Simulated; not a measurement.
**Run report: BSi3H8F, molecular dynamics (part 1 of 2)**

System: BSi3H8F, SMILES B[SiH](F)[SiH2][SiH3].
Method: RKS revPBE-d3bjatm/def2-SVP.

The geometry comes from this level: PBE0-D4/def2-TZVP. Figures and captions count atoms from 1; the log counts them from 0 in places.

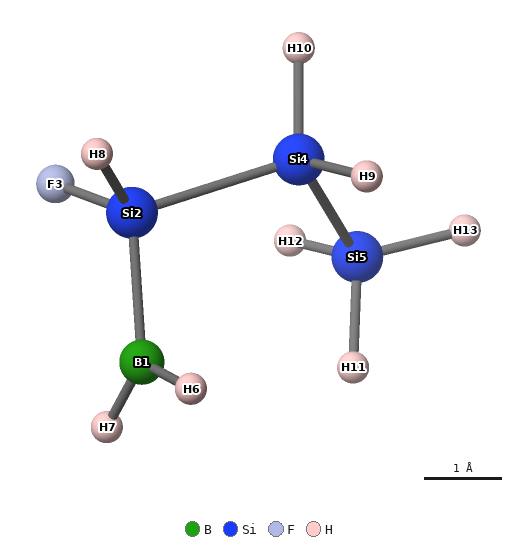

Fig. 1: The starting structure (ball-and-stick view, seen at a tilt; atoms are numbered from 1 in the order of the input). Bond lengths as drawn: B–H 1.19 to 1.20 Å, B–Si 1.99 Å, F–Si 1.61 Å, H–Si 1.49 Å and Si–Si 2.34 to 2.36 Å.

## Input
```yaml
crystal:
  periodic: [false, false, false]
  atoms:
    - {symbol: B, position_ang: [0.561042, -0.811469, 2.098483]}
    - {symbol: Si, position_ang: [-0.187394, 0.905790, 1.433051]}
    - {symbol: F, position_ang: [-1.787653, 1.032534, 1.585941]}
    - {symbol: Si, position_ang: [0.340335, 1.001598, -0.862927]}
    - {symbol: Si, position_ang: [-0.506427, -0.889135, -1.946141]}
    - {symbol: H, position_ang: [1.751473, -0.935846, 2.114123]}
    - {symbol: H, position_ang: [-0.106260, -1.752119, 2.408908]}
    - {symbol: H, position_ang: [0.410599, 2.079490, 2.130840]}
    - {symbol: H, position_ang: [1.825376, 1.026477, -0.986549]}
    - {symbol: H, position_ang: [-0.209653, 2.249152, -1.462809]}
    - {symbol: H, position_ang: [0.048296, -2.102537, -1.284054]}
    - {symbol: H, position_ang: [-1.987864, -0.922845, -1.829262]}
    - {symbol: H, position_ang: [-0.131471, -0.915891, -3.384904]}
basis:
  gaussian: {orbitals: def2-SVP}
hamiltonian: {xc: {name: revPBE}, dispersion: d3bjatm}
md: {timestep: 2 fs, n_steps: 20, ensemble: nvt_nose_hoover, temperature: 1500, initial_velocities: maxwell_boltzmann, seed: 12}
```

Run as:
```bash
dft run in.yaml --threads 4 --pin off --events-out ev --progress --plain --max-ram 10444MiB
```

## Log
```
Functional definition: revPBE
  name "revPBE"
  cite "Zhang & Yang, Phys. Rev. Lett. 80, 890 (1998) doi:10.1103/PhysRevLett.80.890"
  cite "Perdew, Burke & Ernzerhof, Phys. Rev. Lett. 77, 3865 (1996) doi:10.1103/PhysRevLett.77.3865"
  parameter kappa = 1.245
  parameter beta = 0.06672455060314922
  exchange = pbe_x(kappa = kappa, mu = beta*pi^2/3)
  correlation = pbe_c(beta = beta)
1354 factors; their error is unknown
mean field evaluation 1: about -27137.2103 eV, gradient 3.4e1 eV
mean field evaluation 2: about -27134.5180 eV, gradient 5.8e1 eV
mean field evaluation 4: about -27140.2172 eV, gradient 2.8e0 eV
mean field evaluation 8: about -27140.2481 eV, gradient 4.8e-2 eV
mean field evaluation 16: about -27140.1368 eV, gradient 7.3e-5 eV
mean field -27140.13681573 eV, -997.3816317328 hartree, gradient 7.3e-5 eV, S^2 0.000000; 0 other end points of the search recorded, 0 dependent functions left out
the calculation of the forces begins
reference -27140.13687007 eV, -997.3816337297 hartree; 32, 32 occupied and 90, 90 virtual orbitals, 1354 factors
md step     0: t =     0.00 fs  T =  1500.0 K  F+E_penalty+E_count = -27140.87099158 eV  E_kin = 2.132790 eV  conserved = -27138.73820159 eV  (26 SCF iters)
these checks for a lower state are left out or cut short: starts, cluster_reference, orbital_swaps, neighbouring_geometries, increment
1354 factors; their error is unknown
mean field -27139.66284602 eV, -997.3642136669 hartree, gradient 2.5e-5 eV, S^2 0.000000; 0 other end points of the search recorded, 0 dependent functions left out
[... from here on the field's lines of each further geometry are left out, up to the last ...]
md step     1: t =     2.00 fs  T =  1244.2 K  F+E_penalty+E_count = -27140.39293332 eV  E_kin = 1.769102 eV  conserved = -27138.62386141 eV  (29 SCF iters, 7 dispersion substeps)
md step     2: t =     4.00 fs  T =   940.3 K  F+E_penalty+E_count = -27139.97587589 eV  E_kin = 1.336923 eV  conserved = -27138.63921439 eV  (29 SCF iters, 7 dispersion substeps)
md step     3: t =     6.00 fs  T =   764.2 K  F+E_penalty+E_count = -27139.71680407 eV  E_kin = 1.086623 eV  conserved = -27138.63097340 eV  (29 SCF iters, 7 dispersion substeps)
md step     4: t =     8.00 fs  T =   705.0 K  F+E_penalty+E_count = -27139.62573333 eV  E_kin = 1.002422 eV  conserved = -27138.62496890 eV  (29 SCF iters, 7 dispersion substeps)
md step     5: t =    10.00 fs  T =   758.2 K  F+E_penalty+E_count = -27139.74684926 eV  E_kin = 1.078089 eV  conserved = -27138.67172263 eV  (29 SCF iters, 7 dispersion substeps)
md step     6: t =    12.00 fs  T =   611.1 K  F+E_penalty+E_count = -27139.51386471 eV  E_kin = 0.868888 eV  conserved = -27138.64954579 eV  (29 SCF iters, 7 dispersion substeps)
md step     7: t =    14.00 fs  T =   574.3 K  F+E_penalty+E_count = -27139.41298552 eV  E_kin = 0.816634 eV  conserved = -27138.60271557 eV  (28 SCF iters, 7 dispersion substeps)
md step     8: t =    16.00 fs  T =   908.0 K  F+E_penalty+E_count = -27139.98451261 eV  E_kin = 1.291111 eV  conserved = -27138.70253965 eV  (29 SCF iters, 7 dispersion substeps)
md step     9: t =    18.00 fs  T =   916.9 K  F+E_penalty+E_count = -27139.94969654 eV  E_kin = 1.303730 eV  conserved = -27138.65893872 eV  (29 SCF iters, 7 dispersion substeps)
md step    10: t =    20.00 fs  T =   710.1 K  F+E_penalty+E_count = -27139.61429616 eV  E_kin = 1.009603 eV  conserved = -27138.62145920 eV  (28 SCF iters, 7 dispersion substeps)
md step    11: t =    22.00 fs  T =   679.9 K  F+E_penalty+E_count = -27139.56361242 eV  E_kin = 0.966759 eV  conserved = -27138.61728701 eV  (29 SCF iters, 7 dispersion substeps)
md step    12: t =    24.00 fs  T =   856.7 K  F+E_penalty+E_count = -27139.83466368 eV  E_kin = 1.218155 eV  conserved = -27138.64149145 eV  (28 SCF iters, 7 dispersion substeps)
md step    13: t =    26.00 fs  T =   944.7 K  F+E_penalty+E_count = -27140.01631620 eV  E_kin = 1.343251 eV  conserved = -27138.70384380 eV  (29 SCF iters, 7 dispersion substeps)
md step    14: t =    28.00 fs  T =   654.9 K  F+E_penalty+E_count = -27139.48892725 eV  E_kin = 0.931155 eV  conserved = -27138.59406242 eV  (29 SCF iters, 7 dispersion substeps)
md step    15: t =    30.00 fs  T =   762.0 K  F+E_penalty+E_count = -27139.67026850 eV  E_kin = 1.083498 eV  conserved = -27138.62842095 eV  (28 SCF iters, 7 dispersion substeps)
md step    16: t =    32.00 fs  T =  1058.9 K  F+E_penalty+E_count = -27140.16604813 eV  E_kin = 1.505629 eV  conserved = -27138.70949243 eV  (28 SCF iters, 7 dispersion substeps)
md step    17: t =    34.00 fs  T =   886.3 K  F+E_penalty+E_count = -27139.82503468 eV  E_kin = 1.260225 eV  conserved = -27138.62219736 eV  (29 SCF iters, 7 dispersion substeps)
md step    18: t =    36.00 fs  T =   766.8 K  F+E_penalty+E_count = -27139.64282414 eV  E_kin = 1.090259 eV  conserved = -27138.61743707 eV  (29 SCF iters, 7 dispersion substeps)
md step    19: t =    38.00 fs  T =   844.4 K  F+E_penalty+E_count = -27139.77634928 eV  E_kin = 1.200659 eV  conserved = -27138.64834253 eV  (29 SCF iters, 7 dispersion substeps)
the calculation of the forces begins
reference -27139.06366596 eV, -997.3421942060 hartree; 32, 32 occupied and 90, 90 virtual orbitals, 1354 factors
1354 factors; their error is unknown
mean field evaluation 192: about -27139.0636 eV, gradient 9.9e-4 eV
mean field -27139.06361005 eV, -997.3421921514 hartree, gradient 8.3e-6 eV, S^2 0.000000; 1 other end points of the search recorded, 0 dependent functions left out
the calculation of the forces begins
reference -27139.06366596 eV, -997.3421942060 hartree; 32, 32 occupied and 90, 90 virtual orbitals, 1354 factors
md step    20: t =    40.00 fs  T =   869.1 K  F+E_penalty+E_count = -27139.78736053 eV  E_kin = 1.235779 eV  conserved = -27138.63298203 eV  (28 SCF iters, 7 dispersion substeps)
```

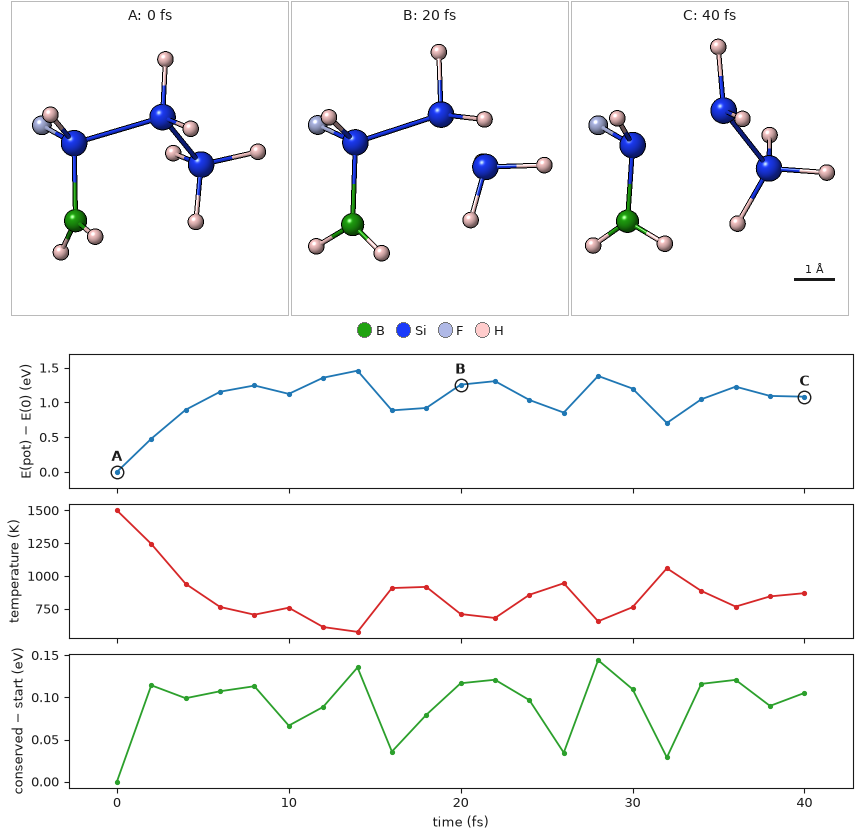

Fig. 2: Frames of the molecular dynamics (ball-and-stick, seen at a tilt) above the curves, on which the letters mark them. The trajectory kept here has 21 frames over 40 fs. The temperature starts at 1500 K, ranges from 574 to 1500 K and averages 821 K over the second half. The potential energy ends 1.084 eV above its first value. The conserved quantity stays within 0.14 eV. After an unweighted best fit of the last frame on the first, the root-mean-square displacement is 0.52 Å, and H12 has moved furthest (0.90 Å).

```
Total energy: -27139.78741644 eV, -997.3687915457 hartree
Atom 0 at     0.331909    -0.859314     2.224454 Å, force     2.570971     0.527688    -1.846454 eV/Å
Atom 1 at    -0.103016     0.892843     1.519115 Å, force     0.763548     0.936763    -1.568306 eV/Å
Atom 2 at    -1.695639     1.087454     1.743134 Å, force    -1.407434     0.605353     0.482415 eV/Å
Atom 3 at     0.179901     1.102556    -0.974206 Å, force     0.540748     0.762953     1.167071 eV/Å
Atom 4 at    -0.394476    -1.005042    -2.071682 Å, force    -1.799492     0.267794    -0.156784 eV/Å
Atom 5 at     1.338837    -1.372127     1.723773 Å, force    -0.303195    -0.050702     0.187507 eV/Å
Atom 6 at    -0.160404    -1.375698     3.084177 Å, force    -1.462224    -1.354728     1.979887 eV/Å
Atom 7 at     0.765338     2.055138     2.095138 Å, force    -0.450145    -0.532979    -0.127248 eV/Å
Atom 8 at     1.736436     1.327904    -0.861348 Å, force    -0.743302    -0.201036    -0.451077 eV/Å
Atom 9 at    -0.451205     2.547885    -1.403001 Å, force     0.432630    -1.505480     0.155385 eV/Å
Atom 10 at    -0.597140    -2.235211    -1.013290 Å, force     0.391772     1.195914    -1.048978 eV/Å
Atom 11 at    -1.875428    -0.723777    -2.803687 Å, force     1.551659    -0.409459     0.857235 eV/Å
Atom 12 at     0.567004    -1.243007    -3.228775 Å, force    -0.085536    -0.242082     0.369347 eV/Å
Dipole moment:     0.220344    -0.150652    -0.048339 e Å
```

## Trajectory as extended XYZ (Å, eV, eV/Å), 21 frames, from step=0 to step=20
```
13
Properties=species:S:1:pos:R:3:forces:R:3 step=0 time_fs=0.0 energy=-27140.87099 temperature=1500.0
B     0.5610   -0.8115    2.0985   -0.1019   0.3138  -0.1149
Si   -0.1874    0.9058    1.4331    1.2004  -0.2771  -0.0591
F    -1.7877    1.0325    1.5859   -1.5532   0.1146   0.1033
Si    0.3403    1.0016   -0.8629   -0.0438  -0.0916   0.0595
Si   -0.5064   -0.8891   -1.9461    0.0472   0.0991   0.0538
H     1.7515   -0.9358    2.1141    0.5038  -0.0461   0.0039
H    -0.1063   -1.7521    2.4089   -0.3051  -0.3938   0.1209
H     0.4106    2.0795    2.1308    0.1855   0.2803   0.1246
H     1.8254    1.0265   -0.9865    0.3215  -0.0050  -0.0309
H    -0.2097    2.2492   -1.4628   -0.1285   0.2669  -0.1258
H     0.0483   -2.1025   -1.2841    0.1226  -0.2605   0.1526
H    -1.9879   -0.9228   -1.8293   -0.3335  -0.0012   0.0352
H    -0.1315   -0.9159   -3.3849    0.0851   0.0006  -0.3233
13
Properties=species:S:1:pos:R:3:forces:R:3 step=1 time_fs=2.0 energy=-27140.39293 temperature=1244.2
B     0.5528   -0.8355    2.0960    1.9075   2.3586  -0.6434
Si   -0.1756    0.9096    1.4247    0.3531  -0.3630   0.1706
F    -1.7959    1.0388    1.6008   -0.8466  -0.0971  -0.0859
Si    0.3408    1.0058   -0.8476   -0.0244   1.3371  -1.3647
Si   -0.5021   -0.9035   -1.9563   -2.2191   1.5817  -1.1395
H     1.7662   -0.9858    2.1430   -0.1261  -0.0010  -0.1426
H    -0.1001   -1.6456    2.4918   -1.7619  -2.2538   0.8849
H     0.3231    2.1028    2.1456    0.4659   0.3320   0.2105
H     1.8653    1.0863   -1.1104   -0.5368  -0.1409   0.2395
H    -0.2579    2.3338   -1.5479    0.4331  -1.0865   0.6617
H     0.0205   -1.9883   -1.2133    0.6879  -1.6271   0.7473
H    -2.1377   -0.9929   -1.9379    1.6404   0.1388   0.0895
H    -0.0989   -0.8687   -3.4282    0.0270  -0.1788   0.3719
13
Properties=species:S:1:pos:R:3:forces:R:3 step=2 time_fs=4.0 energy=-27139.97588 temperature=940.3
B     0.5513   -0.8510    2.0911    1.1539   1.1504   0.2810
Si   -0.1633    0.9128    1.4166   -0.3851  -0.0634   0.6138
F    -1.8059    1.0449    1.6155   -0.1402  -0.2858  -0.2732
Si    0.3413    1.0119   -0.8341    0.1007   1.7981  -2.3376
Si   -0.5008   -0.9157   -1.9681   -2.4623   1.5723  -1.3132
H     1.7762   -1.0359    2.1665   -0.4922  -0.0004  -0.2744
H    -0.1614   -1.6254    2.6085   -0.6736  -0.8909   0.1926
H     0.2535    2.1387    2.1684    0.5663   0.0363   0.0773
H     1.8847    1.1407   -1.2251   -0.9865  -0.2719   0.5298
H    -0.2896    2.3769   -1.6077    0.5702  -1.4286   0.9778
H     0.0191   -1.9364   -1.1140    0.5680  -1.4933   0.4996
H    -2.2249   -1.0576   -2.0432    2.1706   0.2322   0.2640
H    -0.0654   -0.8283   -3.4573    0.0101  -0.3548   0.7625
13
Properties=species:S:1:pos:R:3:forces:R:3 step=3 time_fs=6.0 energy=-27139.71680 temperature=764.2
B     0.5539   -0.8625    2.0873   -0.4087  -0.1644   1.5676
Si   -0.1515    0.9160    1.4094   -0.9879   0.3197   1.1378
F    -1.8162    1.0503    1.6296    0.4825  -0.4216  -0.4400
Si    0.3419    1.0205   -0.8239    0.0296   1.7839  -2.9521
Si   -0.5029   -0.9257   -1.9817   -1.8427   0.6569  -0.2619
H     1.7672   -1.0860    2.1794   -0.4262  -0.0461  -0.3365
H    -0.2486   -1.6393    2.7327    0.8056   0.5964  -0.9843
H     0.2056    2.1761    2.1941    0.5897  -0.3745  -0.1507
H     1.8659    1.1847   -1.3194   -1.0124  -0.3676   0.7360
H    -0.2991    2.3646   -1.6297    0.5222  -1.3571   1.0611
H     0.0394   -1.9416   -0.9954   -0.0057  -0.4461  -0.5592
H    -2.2280   -1.1135   -2.1383    2.1786   0.2873   0.4219
H    -0.0314   -0.8015   -3.4570    0.0752  -0.4668   0.7603
13
Properties=species:S:1:pos:R:3:forces:R:3 step=4 time_fs=8.0 energy=-27139.62573 temperature=705.0
B     0.5551   -0.8745    2.0891   -1.3061  -0.3208   2.0158
Si   -0.1410    0.9196    1.4037   -1.4240   0.4862   1.5464
F    -1.8255    1.0550    1.6429    0.9714  -0.4992  -0.5731
Si    0.3425    1.0316   -0.8178   -0.2334   1.3346  -3.1296
Si   -0.5075   -0.9348   -1.9957   -1.1323   0.1208   0.8751
H     1.7420   -1.1378    2.1795   -0.0594  -0.1270  -0.3379
H    -0.3050   -1.6305    2.8193    1.2973   0.9574  -1.4471
H     0.1802    2.1992    2.2141    0.6042  -0.6261  -0.3052
H     1.8078    1.2145   -1.3854   -0.6623  -0.4164   0.7989
H    -0.2882    2.2994   -1.6105    0.2969  -0.9374   0.9214
H     0.0596   -1.9640   -0.8983   -0.3766   0.2208  -1.3189
H    -2.1466   -1.1582   -2.2172    1.7854   0.3004   0.5337
H     0.0053   -0.7926   -3.4274    0.2388  -0.4934   0.4206
13
Properties=species:S:1:pos:R:3:forces:R:3 step=5 time_fs=10.0 energy=-27139.74685 temperature=758.2
B     0.5516   -0.8878    2.0981   -1.5892   0.0361   1.8956
Si   -0.1325    0.9239    1.4001   -1.6677   0.3403   1.7403
F    -1.8328    1.0586    1.6550    1.3159  -0.5266  -0.6651
Si    0.3428    1.0445   -0.8159   -0.5476  -0.0139  -2.4006
Si   -0.5138   -0.9437   -2.0084    0.3381   0.0948   1.9023
H     1.7143   -1.1945    2.1666    0.2475  -0.1770  -0.3309
H    -0.3110   -1.5844    2.8500    1.1975   0.7752  -1.3890
H     0.1779    2.1983    2.2224    0.6187  -0.6141  -0.3107
H     1.7243    1.2284   -1.4207    0.1949  -0.3869   0.6006
H    -0.2660    2.1984   -1.5561   -0.3802   0.3121   0.2310
H     0.0652   -1.9776   -0.8519   -0.5041   0.4613  -1.6002
H    -1.9964   -1.1913   -2.2756    0.2860   0.1424   0.4364
H     0.0512   -0.8026   -3.3815    0.4902  -0.4436  -0.1097
13
Properties=species:S:1:pos:R:3:forces:R:3 step=6 time_fs=12.0 energy=-27139.51387 temperature=611.1
B     0.5424   -0.9010    2.1139   -0.6575   0.8639   0.9976
Si   -0.1263    0.9287    1.3989   -1.7542  -0.0767   1.7031
F    -1.8374    1.0611    1.6657    1.5383  -0.5111  -0.7131
Si    0.3424    1.0573   -0.8174   -0.6916  -2.0794  -0.8667
Si   -0.5195   -0.9525   -2.0185    3.3620   0.6660   2.8205
H     1.6960   -1.2580    2.1410    0.1506  -0.0949  -0.3326
H    -0.2709   -1.5083    2.8272    0.2632  -0.0297  -0.5588
H     0.1993    2.1738    2.2188    0.6318  -0.3436  -0.1591
H     1.6482    1.2275   -1.4331    1.3218  -0.2769   0.1672
H    -0.2583    2.1093   -1.4928   -1.4832   2.2270  -0.9338
H     0.0513   -1.9734   -0.8670   -0.4621   0.4194  -1.5024
H    -1.8354   -1.2191   -2.3174   -2.8802  -0.3988  -0.1822
H     0.1158   -0.8296   -3.3399    0.6611  -0.3652  -0.4398
```

Timing: the run behind this (13 atoms in its input) needed 21 s on 4 threads of Intel Xeon Platinum 8559C. The host was shared, and the program was a development build.
